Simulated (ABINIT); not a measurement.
**Single-point calculation of AgNO3 (part 1 of 2)**

AgNO3 (R3m, 5 atoms in the cell), computed with Kohn-Sham DFT of a periodic cell, r2SCAN, JTH PAW PBE v2.0, no spin polarisation (ABINIT 10.8.3).

The structure derives from an entry of the Crystallography Open Database.

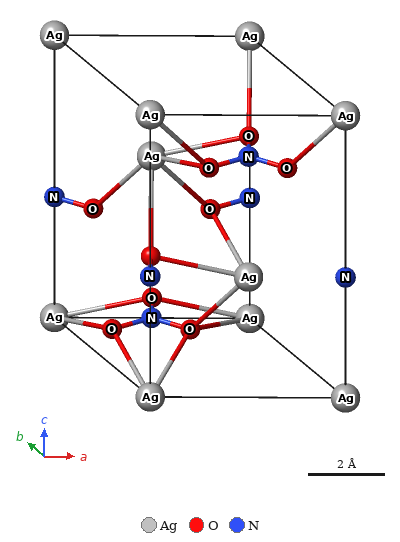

Figure 1. The structure (ball-and-stick view of the cell 3 times as large as that of the calculation, set on its symmetry axes, seen at an oblique angle).

The input:
```
pp_dirpath "./"
pseudos "Ag.GGA_PBE-JTH.xml, O.GGA_PBE-JTH.xml, N.GGA_PBE-JTH.xml"

acell 4.1241207548 4.1241207548 4.1241207548 Angstrom
rprim
     0.6299524564     0.3637032203     0.6862068713
    -0.6299524564     0.3637032203     0.6862068713
     0.0000000000    -0.7274064406     0.6862068713
ntypat 3
znucl 47 8 7
natom 5
typat 1 2 2 2 3
xcart
     0.0000000000     0.0000000000     0.0000000000
    -1.0397196000    -0.6002823909     3.5989110000
     0.0000000000     1.2005647819     3.5989110000
     1.0397196000    -0.6002823909     3.5989110000
     0.0000000000     0.0000000000     3.6243810000 Angstrom

ecut 31.0
pawecutdg 53.0
pawovlp 30

kptopt 1
ngkpt 3 3 3
nshiftk 1
shiftk 0.0 0.0 0.0

ixc -497498
usekden 1
pawxcdev 0

nband 21
occopt 3
tsmear 0.00183747

nstep 100
tolvrs 1.0e-7

iomode 3
prtwf 0
prtden 0
prteig 0
prtebands 0
enunit 1
prtvol 2
```

Hardware: 6 threads of Arm Neoverse N1, 90 GiB of memory available, host not shared.

Launched with:
```bash
mpirun --bind-to none -np 6 abinit run.abi > log 2>&1
```

The program's output:
```
.Version 10.8.3 of ABINIT
 Symmetries : space group R3 m (#160); Bravais hR (rhombohedral)
================================================================================
 Values of the parameters that define the memory need of the present run
     intxc =       0    ionmov =       0      iscf =      17    lmnmax =      18
     lnmax =       6     mgfft =      40  mpssoang =       3    mqgrid =    3001
     natom =       5  nloc_mem =       2    nspden =       1   nspinor =       1
    nsppol =       1      nsym =       6    n1xccc =       1    ntypat =       3
    occopt =       3   xclevel =       2
       mpw =        3707          nfft =       64000          nkpt =           6
Pmy_natom=         1
 PAW method is used; the additional fine FFT grid is defined by:
   mgfftf=        54    nfftf =    157464
================================================================================
================================================================================

--------------------------------------------------------------------------------
------------- Echo of variables that govern the present computation ------------
--------------------------------------------------------------------------------
 -outvars: echo values of preprocessed input variables --------
            acell      7.7934587367E+00  7.7934587367E+00  7.7934587367E+00 Bohr
              amu      1.07868200E+02  1.59994000E+01  1.40067400E+01
             ecut      3.10000000E+01 Hartree
           enunit           1
              ixc     -497498
         kptrlatt        3    0    0      0    3    0      0    0    3
          kptrlen      2.33803762E+01
            natom           5
            nband          21
            ngfft          40      40      40
          ngfftdg          54      54      54
             nkpt           6
            nstep         100
             nsym           6
           ntypat           3
           occopt           3
        pawecutdg      5.30000000E+01 Hartree
          pawovlp      3.0000000000E+01
         pawxcdev           0
           prtden           0
        prtebands           0
           prteig           0
          prtkden           1
           prtvol           2
            prtwf           0
            rprim      6.2995245640E-01  3.6370322030E-01  6.8620687130E-01
                      -6.2995245640E-01  3.6370322030E-01  6.8620687130E-01
                       0.0000000000E+00 -7.2740644060E-01  6.8620687130E-01
          spgroup         160
           tolvrs      1.00000000E-07
           tsmear      1.83747000E-03 Hartree
            typat      1  2  2  2  3
          usekden           1
           useylm           1
           xangst      0.0000000000E+00  0.0000000000E+00  0.0000000000E+00
                      -1.0397196000E+00 -6.0028239095E-01  3.5989110000E+00
                      -3.2899605855E-16  1.2005647819E+00  3.5989110000E+00
                       1.0397196000E+00 -6.0028239095E-01  3.5989110000E+00
                       8.8062648718E-17  4.8876530972E-17  3.6243810000E+00
            xcart      0.0000000000E+00  0.0000000000E+00  0.0000000000E+00
                      -1.9647852917E+00 -1.1343693171E+00  6.8009561415E+00
                      -6.2171244717E-16  2.2687386342E+00  6.8009561415E+00
                       1.9647852917E+00 -1.1343693171E+00  6.8009561415E+00
                       1.6641428800E-16  9.2363257521E-17  6.8490874659E+00
             xred      0.0000000000E+00  0.0000000000E+00  0.0000000000E+00
                       1.5710000000E-01  5.5729999999E-01  5.5729999999E-01
                       5.5729999999E-01  5.5729999999E-01  1.5710000000E-01
                       5.5729999999E-01  1.5710000000E-01  5.5729999999E-01
                       4.2690000000E-01  4.2690000000E-01  4.2690000000E-01
            znucl       47.00000    8.00000    7.00000

================================================================================

 chkinp: Checking input parameters for consistency.

================================================================================
== DATASET  1 ==================================================================

--- !DatasetInfo
iteration_state: {dtset: 1, }
dimensions: {natom: 5, nkpt: 6, mband: 21, nsppol: 1, nspinor: 1, nspden: 1, mpw: 3707, }
cutoff_energies: {ecut:  31.0, pawecutdg:  53.0, }
electrons: {nelect:   3.40000000E+01, charge:   0.00000000E+00, occopt:   3.00000000E+00, tsmear:   1.83747000E-03, }
meta: {optdriver: 0, ionmov: 0, optcell: 0, iscf: 17, paral_kgb: 0, }
...

 Real(R)+Recip(G) space primitive vectors, cartesian coordinates (Bohr,Bohr^-1):
 R(1)=  4.9095085  2.8345060  5.3479249  G(1)=  0.1018432  0.0587992  0.0623295
 R(2)= -4.9095085  2.8345060  5.3479249  G(2)= -0.1018432  0.0587992  0.0623295
 R(3)=  0.0000000 -5.6690121  5.3479249  G(3)=  0.0000000 -0.1175984  0.0623295
 Unit cell volume ucvol=  4.4653135E+02 bohr^3
 Angles (23,13,12)=  7.80932299E+01  7.80932299E+01  7.80932299E+01 degrees

 Coarse grid specifications (used for wave-functions):

 getcut: wavevector=  0.0000  0.0000  0.0000  ngfft=  40  40  40
         ecut(hartree)=     31.000   => boxcut(ratio)=   2.04786

 Fine grid specifications (used for densities):

 getcut: wavevector=  0.0000  0.0000  0.0000  ngfft=  54  54  54
         ecut(hartree)=     53.000   => boxcut(ratio)=   2.11475

--- Pseudopotential description ------------------------------------------------
- pspini: atom type   1  psp file is ./Ag.GGA_PBE-JTH.xml
 Pseudopotential format is: paw10
 basis_size (lnmax)=  6 (lmn_size= 18), orbitals=   0   0   1   1   2   2
 Spheres core radius: rc_sph= 2.51516130
 Shapefunction is BESSEL type: shapef(r,l)=aa(1,l)*jl(q(1,l)*r)+aa(2,l)*jl(q(2,l)*r)
 Radius for shape functions =  2.20290272
 Compensation charge density is not taken into account in XC energy/potential

- pspini: atom type   2  psp file is ./O.GGA_PBE-JTH.xml
 Pseudopotential format is: paw10
 basis_size (lnmax)=  4 (lmn_size=  8), orbitals=   0   0   1   1
 Spheres core radius: rc_sph= 1.41465230
 Shapefunction is SIN type: shapef(r)=[sin(pi*r/rshp)/(pi*r/rshp)]**2
 Radius for shape functions =  1.20231231
 Compensation charge density is not taken into account in XC energy/potential

- pspini: atom type   3  psp file is ./N.GGA_PBE-JTH.xml
 Pseudopotential format is: paw10
 basis_size (lnmax)=  4 (lmn_size=  8), orbitals=   0   0   1   1
 Spheres core radius: rc_sph= 1.20497474
 Shapefunction is SIN type: shapef(r)=[sin(pi*r/rshp)/(pi*r/rshp)]**2
 Radius for shape functions =  1.00243812
 Compensation charge density is not taken into account in XC energy/potential

   1.94846701E+03                                ecore*ucvol(ha*bohr**3)
--------------------------------------------------------------------------------

================================================================================

--- !BeginCycle
iteration_state: {dtset: 1, }
solver: {iscf: 17, nstep: 100, nline: 4, wfoptalg: 10, }
tolerances: {tolvrs: 1.00E-07, }
...

     iter   Etot(hartree)      deltaE(h)  residm     nres2
 ETOT  1  -78.210544286215    -7.821E+01 9.712E-02 4.970E+01
 ETOT  2  -77.821559363649     3.890E-01 5.716E-03 1.469E+01
 ETOT  3  -77.809704645897     1.185E-02 1.040E-03 1.084E+00
 ETOT  4  -77.810456009371    -7.514E-04 2.315E-04 4.000E-02
 ETOT  5  -77.810600948031    -1.449E-04 2.633E-05 6.853E-03
 ETOT  6  -77.810636333644    -3.539E-05 1.123E-05 6.197E-04
 ETOT  7  -77.810639673402    -3.340E-06 1.526E-06 1.070E-04
 ETOT  8  -77.810640271474    -5.981E-07 6.396E-07 7.343E-06
 ETOT  9  -77.810640341933    -7.046E-08 1.063E-07 1.296E-06
 ETOT 10  -77.810640343657    -1.724E-09 4.218E-08 1.926E-07
 ETOT 11  -77.810640346604    -2.947E-09 7.585E-09 1.239E-08

 At SCF step   11       nres2   =  1.24E-08 < tolvrs=  1.00E-07 =>converged.

Result for kinetic energy density :

--------------------------------------------------------------------------------
 Total kinetic energy density [Ha/Bohr^3]
)     Maximum=    2.7930E+00  at reduced coord.    0.1667    0.5556    0.5556
)     Minimum=    3.3430E-04  at reduced coord.    0.0000    0.0000    0.0000
   Integrated=    3.9478E+01
--------------------------------------------------------------------------------

 Cartesian components of stress tensor (hartree/bohr^3)
  sigma(1 1)= -5.94872501E-04  sigma(3 2)=  0.00000000E+00
  sigma(2 2)= -5.94872502E-04  sigma(3 1)=  0.00000000E+00
  sigma(3 3)=  1.31406265E-05  sigma(2 1)=  0.00000000E+00
```

Cost: the r2SCAN single point behind this (5 atoms in its input) took 28 s of wall time on 6 MPI ranks of Arm Neoverse N1.
